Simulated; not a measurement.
# InP: geometry relaxation

The run: geometry relaxation of InP (F-43m, 2 atoms in the cell). Method and program: DFT PBE, scalar-relativistic, plane waves, PAW, no spin polarisation.

The structure derives from an entry of the Crystallography Open Database. It belongs to a series of runs on one base structure; here: relaxed at 2 GPa. Figures and captions count atoms from 1; the log counts them from 0 in places.

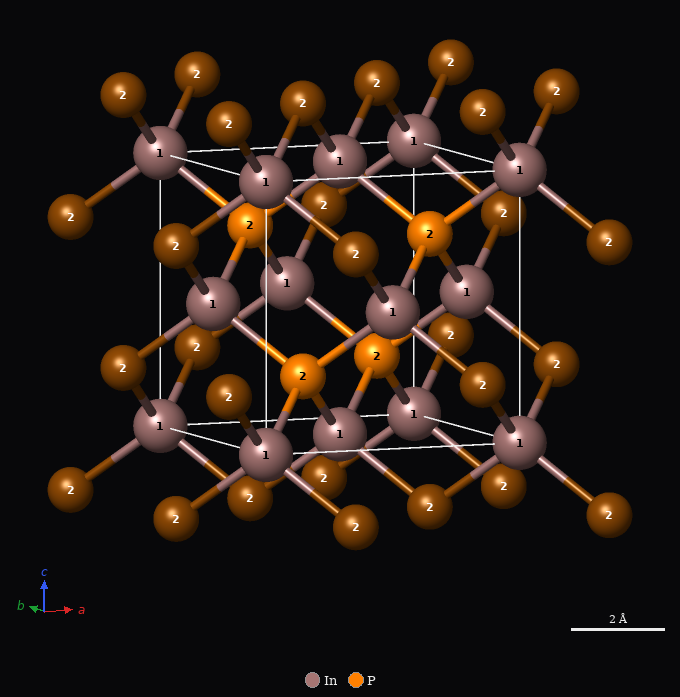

The input geometry (ball-and-stick view of the cell 4 times as large as that of the calculation, set on its symmetry axes, seen slightly off an axis; neighbours outside the cell are drawn fainter; atoms are numbered from 1 in the order of the input).

**Key numbers**

```json
{"quantity": "outcome", "value": "converged"}
{"quantity": "space group (tolerance 0.01 Å)", "value": "F-43m (216)"}
{"quantity": "electrons treated", "value": "18"}
{"quantity": "free energy", "value": "−6353.9985 eV"}
{"quantity": "Fermi energy", "value": "6.759 eV"}
{"quantity": "gap on the k-point mesh", "value": "0.61 eV"}
{"quantity": "pressure", "value": "2.00 GPa"}
{"quantity": "final volume", "value": "51.29 Å³"}
{"quantity": "largest force (length of the vector) at the end", "value": "under 0.001 eV/Å"}
{"quantity": "final cell", "value": "a = 4.170 Å, b = 4.170 Å, c = 4.170 Å, α = 60.00°, β = 60.00°, γ = 60.00°"}
{"quantity": "hardware", "value": "1 thread of Arm Neoverse V1, 24 GiB of memory available, shared host"}
{"quantity": "wall time", "value": "22 s"}
{"quantity": "peak memory", "value": "0.35 GiB"}
```

**Input**
```yaml
crystal:
  lattice:
    - [0.0, 2.9796445585, 2.9796445585]
    - [2.9796445585, 0.0, 2.9796445585]
    - [2.9796445585, 2.9796445585, 0.0]
  atoms:
    - { symbol: In, position: [0.0, 0.0, 0.0] }
    - { symbol: P, position: [0.75, 0.75, 0.75] }
basis:
  ecutwfc: 420
kpoints:
  mp_grid: { grid: [10, 10, 10] }
hamiltonian:
  xc: pbe
scf:
  occupations: { method: fixed }
output:
  forces: true
  stress: true
  eigenvalues: true
relax:
  adjacent_minimum: "off"
  f_tol: 0.001
  max_steps: 60
  cell: { stress_tol: 0.02, p_target: 2.0 }
```

Launch command:
```bash
dft run input.yaml --threads 1 --pin off --max-ram 3072MiB --backend cpu --events-out ev --progress --plain --runs-dir out
```

**The program's output**
```
Engine: dft, aarch64-unknown-linux-gnu
Pseudopotentials: kind: paw
Pseudopotential: In, paw, valence charge 13, recommended cutoff 420 eV (normal), In.paw
Pseudopotential: P, paw, valence charge 5, recommended cutoff 420 eV (normal), P.paw
Functional definition: PBE
  parameter kappa = 0.804
  parameter beta = 0.06672455060314922
  exchange = pbe_x(kappa = kappa, mu = beta*pi^2/3)
  correlation = pbe_c(beta = beta)
Crystal: 2 atoms, lattice volume = 52.908 Å³
Basis set: ecut = 420 eV, 1037 PW (Γ), exchange–correlation on 60×60×60 points (8 copies of the dense FFT grid, shifted against one another)
Bands: 13, of which v1, the nominal top of the filled ones, is band 9 counted from 1 (8 counted from 0)
Symmetry: 24 space group operations
Space group: F-43m (ITA 216), of the structure as read, at distance tolerance 3.8e-5 Å
k-points: 47 of 1000 (time reversal used)
Non-local potential: In, projectors of the file, l = 0: 2, l = 1: 2, l = 2: 2, l = 3: 2
Non-local potential: P, projectors of the file, l = 0: 2, l = 1: 2, l = 2: 2
PAW form: soft (Blöchl's): semilocal exchange-correlation on the pseudo side does not see the compensation charge
PAW one-centre angular grid: In, 590 points (default); XC on 64 Gauss nodes
PAW one-centre angular grid: P, 110 points (default); XC on 64 Gauss nodes
Initial density: superposition of atomic densities (neutral atoms: chi_scale 0, normalization atom), corrected by the library's trained network
Initial wavefunctions: pseudopotential atomic-orbital guess
Functional: x = pbe(κ = 0.804, μ = 0.2195149727645171), c = pbe(β = 0.06672455060314922)
SCF iter   1: F=—  HF=-6354.010519 eV  |F-HF|=—  |Δ(HF+E_count)|=         —  Δρ=1.96e-3  dr2=4.56e-3  ethr=1.77e-3  ⟨swp⟩=5.0  Hψ=3218  notcnv=0  defer=86
preconditioner: auto → none  [insulator: Δε(μ)=0.428 eV  Ē_g=14.545 eV  n_scr=14 (ndim 8)  ℏωp=21.7 eV  f_vac=0.030  ε∞_Penn≈3.2]
SCF iter   2: F=—  HF=-6354.008458 eV  |F-HF|=—  |Δ(HF+E_count)|=   2.06e-3  Δρ=1.16e-3  dr2=7.39e-4  ethr=2.53e-5  ⟨swp⟩=3.0  Hψ=1595  notcnv=0  defer=90
SCF iter   3: F=—  HF=-6354.008282 eV  |F-HF|=—  |Δ(HF+E_count)|=   1.75e-4  Δρ=3.48e-4  dr2=7.15e-5  ethr=4.11e-6  ⟨swp⟩=2.0  Hψ=1131  notcnv=0  defer=88
SCF iter   4: F=—  HF=-6354.008342 eV  |F-HF|=—  |Δ(HF+E_count)|=   5.96e-5  Δρ=1.04e-4  dr2=4.83e-6  ethr=3.97e-7  ⟨swp⟩=2.8  Hψ=1298  notcnv=0  defer=87
SCF iter   5: F=—  HF=-6354.008347 eV  |F-HF|=—  |Δ(HF+E_count)|=   5.18e-6  Δρ=7.50e-5  dr2=2.53e-6  ethr=2.69e-8  ⟨swp⟩=2.0  Hψ=1036  notcnv=0  defer=90
SCF iter   6: F=-6354.008347 eV  HF=-6354.008347 eV  |F-HF|=1.05e-8  |Δ(HF+E_count)|=   7.24e-7  Δρ=8.33e-6  dr2=2.83e-8  ethr=5.56e-10  ⟨swp⟩=8.6  Hψ=4297  notcnv=0
SCF 1 converged in 6 iterations: F = -6354.008347 eV  dr2 = 2.83e-8
  greatest PAW one-centre occupation: 0.981 electrons in one spin orbital (limit 2), on the In atom at site 0 (counted from 0), in its partial waves of l = 2
relax step   1: F+E_penalty+E_count = -6354.00834652 eV  Δ(F+E_penalty+E_count) = +0.000e0 eV  max|allowed force component| = 2.405e-16 eV/Å  Δτ_max = 0.0000 Å  P = +0.004 GPa  Ω = 52.908 Å³  (6 SCF iters, dr2 threshold 1.00e-7 eV, accepted)
Crystal: 2 atoms, lattice volume = 50.837 Å³
Basis set: ecut = 420 eV, 965 PW (Γ), exchange–correlation on 60×60×60 points (8 copies of the dense FFT grid, shifted against one another)
Initial density: handed on by an earlier stage of this run
Initial wavefunctions: those handed on with the density
iter 1 solved again at ethr=1.62e-5 eV; its pass at ethr=3.10e-3 eV (dr2=2.92e-3 eV) is discarded
SCF iter   1: F=—  HF=-6353.993178 eV  |F-HF|=—  |Δ(HF+E_count)|=         —  Δρ=1.74e-3  dr2=2.89e-3  ethr=1.62e-5  ⟨swp⟩=2.3  Hψ=4014  notcnv=0  defer=87
preconditioner: auto → none  [insulator: Δε(μ)=0.674 eV  Ē_g=14.681 eV  n_scr=14 (ndim 8)  ℏωp=22.1 eV  f_vac=0.010  ε∞_Penn≈3.3]
SCF iter   2: F=—  HF=-6353.992480 eV  |F-HF|=—  |Δ(HF+E_count)|=   6.99e-4  Δρ=6.35e-4  dr2=2.06e-4  ethr=1.60e-5  ⟨swp⟩=2.4  Hψ=906  notcnv=0  defer=90
SCF iter   3: F=—  HF=-6353.992486 eV  |F-HF|=—  |Δ(HF+E_count)|=   5.81e-6  Δρ=2.75e-4  dr2=3.70e-5  ethr=1.14e-6  ⟨swp⟩=3.0  Hψ=1094  notcnv=0  defer=90
SCF iter   4: F=—  HF=-6353.992505 eV  |F-HF|=—  |Δ(HF+E_count)|=   1.89e-5  Δρ=1.25e-4  dr2=7.55e-6  ethr=2.06e-7  ⟨swp⟩=3.0  Hψ=1068  notcnv=0  defer=65
SCF iter   5: F=—  HF=-6353.992507 eV  |F-HF|=—  |Δ(HF+E_count)|=   2.14e-6  Δρ=2.37e-5  dr2=2.73e-7  ethr=4.20e-8  ⟨swp⟩=3.0  Hψ=1086  notcnv=0  defer=66
SCF iter   6: F=-6353.992507 eV  HF=-6353.992507 eV  |F-HF|=2.49e-9  |Δ(HF+E_count)|=   2.84e-7  Δρ=2.02e-6  dr2=3.00e-9  ethr=1.11e-9  ⟨swp⟩=8.5  Hψ=3784  notcnv=0
SCF 2 converged in 6 iterations: F = -6353.992507 eV  dr2 = 3.00e-9
relax step   2: F+E_penalty+E_count = -6353.99250701 eV  Δ(F+E_penalty+E_count) = +1.584e-2 eV  max|allowed force component| = 9.021e-17 eV/Å  Δτ_max = 0.0000 Å  P = +2.615 GPa  Ω = 50.837 Å³  energy of the carried Pulay correction = +4.588e-4 eV  (6 SCF iters, dr2 threshold 2.00e-7 eV, accepted)
Crystal: 2 atoms, lattice volume = 51.310 Å³
iter 1 solved again at ethr=9.06e-7 eV; its pass at ethr=3.10e-3 eV (dr2=1.63e-4 eV) is discarded
SCF iter   1: F=—  HF=-6353.999193 eV  |F-HF|=—  |Δ(HF+E_count)|=         —  Δρ=4.11e-4  dr2=1.65e-4  ethr=9.06e-7  ⟨swp⟩=3.0  Hψ=3790  notcnv=0  defer=88
preconditioner: auto → none  [insulator: Δε(μ)=0.608 eV  Ē_g=14.655 eV  n_scr=14 (ndim 8)  ℏωp=22.0 eV  f_vac=0.018  ε∞_Penn≈3.3]
SCF iter   2: F=—  HF=-6353.999155 eV  |F-HF|=—  |Δ(HF+E_count)|=   3.76e-5  Δρ=1.52e-4  dr2=1.23e-5  ethr=9.06e-7  ⟨swp⟩=2.0  Hψ=789  notcnv=0  defer=88
SCF iter   3: F=—  HF=-6353.999156 eV  |F-HF|=—  |Δ(HF+E_count)|=   1.71e-7  Δρ=6.55e-5  dr2=2.19e-6  ethr=6.82e-8  ⟨swp⟩=3.0  Hψ=1089  notcnv=0  defer=88
SCF iter   4: F=—  HF=-6353.999157 eV  |F-HF|=—  |Δ(HF+E_count)|=   1.02e-6  Δρ=3.38e-5  dr2=5.83e-7  ethr=1.22e-8  ⟨swp⟩=2.9  Hψ=1068  notcnv=0  defer=88
SCF iter   5: F=-6353.999157 eV  HF=-6353.999157 eV  |F-HF|=1.60e-8  |Δ(HF+E_count)|=   1.57e-7  Δρ=7.68e-6  dr2=2.97e-8  ethr=1.11e-9  ⟨swp⟩=9.5  Hψ=3997  notcnv=0
SCF 3 converged in 5 iterations: F = -6353.999157 eV  dr2 = 2.97e-8
relax step   3: F+E_penalty+E_count = -6353.99915671 eV  Δ(F+E_penalty+E_count) = -6.650e-3 eV  max|allowed force component| = 1.064e-16 eV/Å  Δτ_max = 0.0000 Å  P = +1.966 GPa  Ω = 51.310 Å³  energy of the carried Pulay correction = +3.524e-4 eV  (5 SCF iters, dr2 threshold 2.00e-7 eV, accepted)
Crystal: 2 atoms, lattice volume = 51.286 Å³
iter 1 solved again at ethr=1.91e-9 eV; its pass at ethr=3.10e-3 eV (dr2=3.43e-7 eV) is discarded
SCF iter   1: F=—  HF=-6353.998853 eV  |F-HF|=—  |Δ(HF+E_count)|=         —  Δρ=1.89e-5  dr2=3.65e-7  ethr=1.91e-9  ⟨swp⟩=2.7  Hψ=3571  notcnv=0
preconditioner: auto → none  [insulator: Δε(μ)=0.613 eV  Ē_g=14.655 eV  n_scr=14 (ndim 8)  ℏωp=22.0 eV  f_vac=0.016  ε∞_Penn≈3.3]
SCF iter   2: F=—  HF=-6353.998854 eV  |F-HF|=—  |Δ(HF+E_count)|=   1.17e-6  Δρ=5.70e-6  dr2=2.13e-8  ethr=1.91e-9  ⟨swp⟩=2.1  Hψ=804  notcnv=0
SCF iter   3: F=-6353.998854 eV  HF=-6353.998854 eV  |F-HF|=3.21e-10  |Δ(HF+E_count)|=   6.73e-9  Δρ=2.10e-6  dr2=1.90e-9  ethr=1.60e-11  ⟨swp⟩=8.2  Hψ=3723  notcnv=0
SCF 4 converged in 3 iterations: F = -6353.998854 eV  dr2 = 1.90e-9
relax step   4: F+E_penalty+E_count = -6353.99885369 eV  Δ(F+E_penalty+E_count) = +3.030e-4 eV  max|allowed force component| = 1.064e-16 eV/Å  Δτ_max = 0.0000 Å  P = +2.000 GPa  Ω = 51.286 Å³  energy of the carried Pulay correction = +3.580e-4 eV  (3 SCF iters, dr2 threshold 2.88e-9 eV, accepted)
Initial wavefunctions: pseudopotential atomic-orbital guess (no wavefunctions were taken with the density)
iter 1 solved again at ethr=1.31e-6 eV; its pass at ethr=3.10e-3 eV (dr2=2.37e-4 eV) is discarded
SCF iter   1: F=—  HF=-6353.998498 eV  |F-HF|=—  |Δ(HF+E_count)|=         —  Δρ=4.54e-5  dr2=1.76e-7  ethr=1.31e-6  ⟨swp⟩=2.8  Hψ=4801  notcnv=0  defer=92
eigensolver tolerance schedule: the retry pair's looser diagonalisation over-reported the residual by 1340.11 of it (diagonalisation noise at 1.32 of the residual, at the tolerance the schedule requests for it); recorded, not acted on — ethr = c·dr2/N_el stays at c = 1.0e-1
SCF iter   2: F=—  HF=-6353.998497 eV  |F-HF|=—  |Δ(HF+E_count)|=   7.25e-7  Δρ=2.18e-5  dr2=3.98e-8  ethr=9.80e-10  ⟨swp⟩=2.9  Hψ=1095  notcnv=0  defer=89
SCF iter   3: F=—  HF=-6353.998497 eV  |F-HF|=—  |Δ(HF+E_count)|=   5.59e-8  Δρ=2.31e-6  dr2=1.53e-9  ethr=2.21e-10  ⟨swp⟩=2.0  Hψ=1033  notcnv=0  defer=88
SCF iter   4: F=—  HF=-6353.998497 eV  |F-HF|=—  |Δ(HF+E_count)|=  7.09e-10  Δρ=8.47e-7  dr2=4.79e-10  ethr=8.53e-12  ⟨swp⟩=3.2  Hψ=1200  notcnv=0  defer=89
SCF iter   5: F=—  HF=-6353.998497 eV  |F-HF|=—  |Δ(HF+E_count)|=  1.14e-10  Δρ=2.22e-7  dr2=8.32e-12  ethr=2.66e-12  ⟨swp⟩=2.6  Hψ=938  notcnv=0  defer=89
SCF iter   6: F=-6353.998497 eV  HF=-6353.998497 eV  |F-HF|=2.73e-12  |Δ(HF+E_count)|=  8.19e-12  Δρ=5.07e-8  dr2=5.21e-13  ethr=1.00e-12  ⟨swp⟩=10.9  Hψ=3979  notcnv=0
SCF 5 converged in 6 iterations: F = -6353.998497 eV  dr2 = 5.21e-13
relax step   5: F+E_penalty+E_count = -6353.99849729 eV  Δ(F+E_penalty+E_count) = +3.564e-4 eV  max|allowed force component| = 5.782e-17 eV/Å  Δτ_max = 0.0000 Å  P = +1.999 GPa  Ω = 51.286 Å³  stress off target by 1.29e-3 GPa  SCF on the basis re-selected at this cell (its energy is not comparable with the rows above)  (6 SCF iters)
```

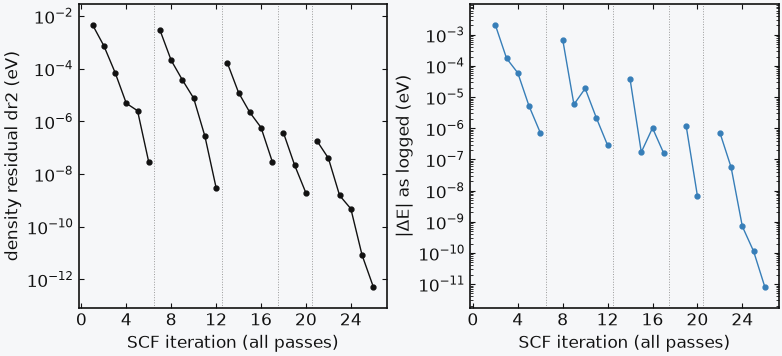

Convergence of the self-consistent field: density residual dr2 and size of the energy change against the SCF iteration. The dotted lines part the SCF passes of the relaxation: geometry steps, rejected trials and re-solves on a re-selected basis. The 5 passes take 3 to 6 iterations each, 26 in all.

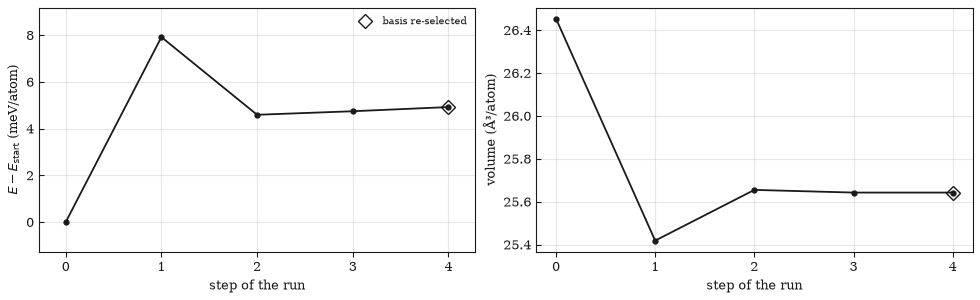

Progress of the relaxation, step by step (the first geometry is step 0 here and step 1 in the log).

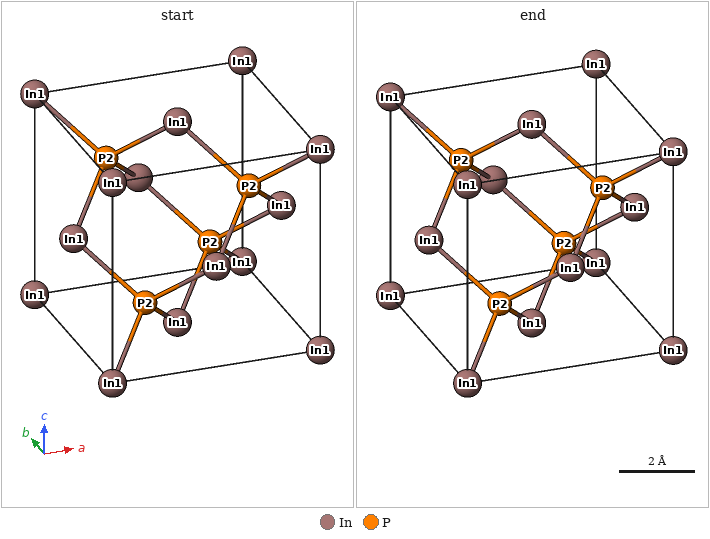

Before (left) and after (right) the relaxation, at one scale (ball-and-stick view of the cell 4 times as large as that of the calculation, set on its symmetry axes, seen at an oblique angle). No atom moves by more than 0.005 Å relative to the cell. The volume changes by −3.1 %, with a = b = c 5.959 → 5.898 Å (−1.0 %). Among the contacts that change: In1–P2 2.580 → 2.554 Å. The space group stays F-43m (No. 216). Over 3 geometry steps the energy rises by 4.7 meV per atom. With the target pressure of 2 GPa, the enthalpy E + pV changes by −5.4 meV per atom. All forces vanish by symmetry, so only the cell relaxes. Pressure: 0.00 GPa at the start and 2.00 GPa at the end. A last SCF at the same geometry on a re-selected plane-wave basis shifts the energy by +0.2 meV per atom. (Atoms are counted from 1 in the order of the input.)

```
basis re-selected at this cell: Δ(F+E_penalty+E_count) = +3.564e-4 eV, ΔP = -0.001 GPa vs the last step (what re-selecting the basis moved, of the pressure what is left beyond the Pulay correction that the steps carried, after the strain that the cell walked since its last selection, with what the two solves' SCF thresholds leave and, on support functions, any second-order correction that the steps lacked; it is no measure of the basis error at this ecutwfc). This SCF's stress stands 1.29e-3 GPa from its target on what of the cell is left free (relax.cell.stress_tol is 2.00e-2 GPa) and its largest allowed force component is 5.78e-17 eV/Å (relax.f_tol is 1.00e-3 eV/Å): within both
SCF converged after 6 iterations
Free energy (F): -6353.998497 eV
Harris-Foulkes:  -6353.998497 eV  (|F-HF|=2.73e-12)
Internal energy: -6353.998497 eV  (E = F + TS)
E sigma→0 (E₀):  -6353.998497 eV
Fermi energy:    6.759331 eV
--- Per-component energies (eV) ---
  E_band       = -55.545214
  E_kinetic    = 313.167438
  E_local      = -1409.542396  (includes V_loc(G=0)·N_el)
  E_nonlocal   = 401.414954
  E_hartree    = 555.684350
  E_xc         = -276.434327
  E_vxc        = -159.647183  (∫ρ·V_xc dr)
  E_paw        = -4725.182910  (= ΣΔE_a)
  E_vpaw       = -312.306764  (= ΣTr[D̂ρ^β])
  E_aug_tail   = 0.000029  (compensation charges beyond the density's cutoff)
  E_ewald      = -1213.105636
  E_smearing   = -0.000000  (= −TS)
  E_closure    = 0.000000  (closes the sum)
  Σ components = -6353.998497   (vs F -6353.998497, Δ=0.00e0)
--- Forces (eV/Å), atoms counted from 1 ---
  atom   1  In    -0.00000000     0.00000000     0.00000000
  atom   2  P      0.00000000    -0.00000000    -0.00000000
  max |Σ_I F_I| component: 4.16e-17 eV/Å
--- Stress (GPa, compression-positive) ---
        1.998706       0.000000       0.000000
        0.000000       1.998706       0.000000
        0.000000       0.000000       1.998706
  P = ⅓ Tr σ = 1.9987 GPa (19.987 kbar)
--- Band table (eV; the first three rows and the last of 47) ---
  k-point 0: bands = ["-7.3896", "-7.3896", "-7.3896", "-7.2465", "-7.2465", "-4.6306", "6.7593", "6.7593", "6.7593", "7.3727", "10.8498", "10.8498", "10.8498"]
  k-point 1: bands = ["-7.4010", "-7.3849", "-7.3849", "-7.2465", "-7.2465", "-4.5191", "5.5928", "6.6393", "6.6393", "8.1835", "10.9078", "11.0319", "11.0319"]
  k-point 2: bands = ["-7.4300", "-7.3738", "-7.3738", "-7.2455", "-7.2455", "-4.1989", "4.0872", "6.3662", "6.3662", "8.5355", "11.3987", "11.3987", "11.5051"]
  k-point 46: bands = ["-7.5354", "-7.3287", "-7.2991", "-7.2686", "-7.2296", "-2.2698", "1.2234", "3.9403", "3.9799", "10.5511", "10.7423", "12.8590", "13.3270"]
--- Relaxed structure (4 steps of the walk, 4 accepted, 1 SCFs on fresh bases) ---
  F+E_penalty+E_count = -6353.99849729 eV   max|allowed force component| = 5.782e-17 eV/Å   (the final SCF, on the basis selected at the relaxed cell)
  cell:  # Å, volume = 51.2855 Å³
    - [3.057223219737352e-34, 2.9488657275152277, 2.9488657275152277]
    - [2.9488657275152277, 1.1872216836646725e-32, 2.9488657275152277]
    - [2.9488657275152277, 2.9488657275152277, 9.273577099869975e-33]
  atoms:
    - { symbol: In, position: [2.188205742178612e-33, -1.606479661796359e-33, -2.185512565880546e-33] }
    - { symbol: P, position: [0.75, 0.75, 0.75] }
```

**Trajectory as extended XYZ (Å, eV, eV/Å), 5 frames, from step=1 to step=5**
```
2
Lattice="0.0000 2.9796 2.9796 2.9796 0.0000 2.9796 2.9796 2.9796 0.0000" Properties=species:S:1:pos:R:3:forces:R:3 step=1 energy=-6354.00835 pressure_GPa=0.00
In    0.0000    0.0000    0.0000    0.0000   0.0000   0.0000
P     4.4695    4.4695    4.4695    0.0000   0.0000   0.0000
2
Lattice="0.0000 2.9403 2.9403 2.9403 0.0000 2.9403 2.9403 2.9403 0.0000" Properties=species:S:1:pos:R:3:forces:R:3 step=2 energy=-6353.99251 pressure_GPa=2.62
In    0.0000    0.0000    0.0000    0.0000   0.0000   0.0000
P     4.4104    4.4104    4.4104    0.0000   0.0000   0.0000
2
Lattice="0.0000 2.9493 2.9493 2.9493 0.0000 2.9493 2.9493 2.9493 0.0000" Properties=species:S:1:pos:R:3:forces:R:3 step=3 energy=-6353.99916 pressure_GPa=1.97
In    0.0000    0.0000    0.0000    0.0000   0.0000   0.0000
P     4.4240    4.4240    4.4240    0.0000   0.0000   0.0000
2
Lattice="0.0000 2.9489 2.9489 2.9489 0.0000 2.9489 2.9489 2.9489 0.0000" Properties=species:S:1:pos:R:3:forces:R:3 step=4 energy=-6353.99885 pressure_GPa=2.00
In    0.0000    0.0000    0.0000    0.0000   0.0000   0.0000
P     4.4233    4.4233    4.4233    0.0000   0.0000   0.0000
2
Lattice="0.0000 2.9489 2.9489 2.9489 0.0000 2.9489 2.9489 2.9489 0.0000" Properties=species:S:1:pos:R:3:forces:R:3 step=5 energy=-6353.99850 pressure_GPa=2.00
In    0.0000    0.0000    0.0000    0.0000   0.0000   0.0000
P     4.4233    4.4233    4.4233    0.0000   0.0000   0.0000
```
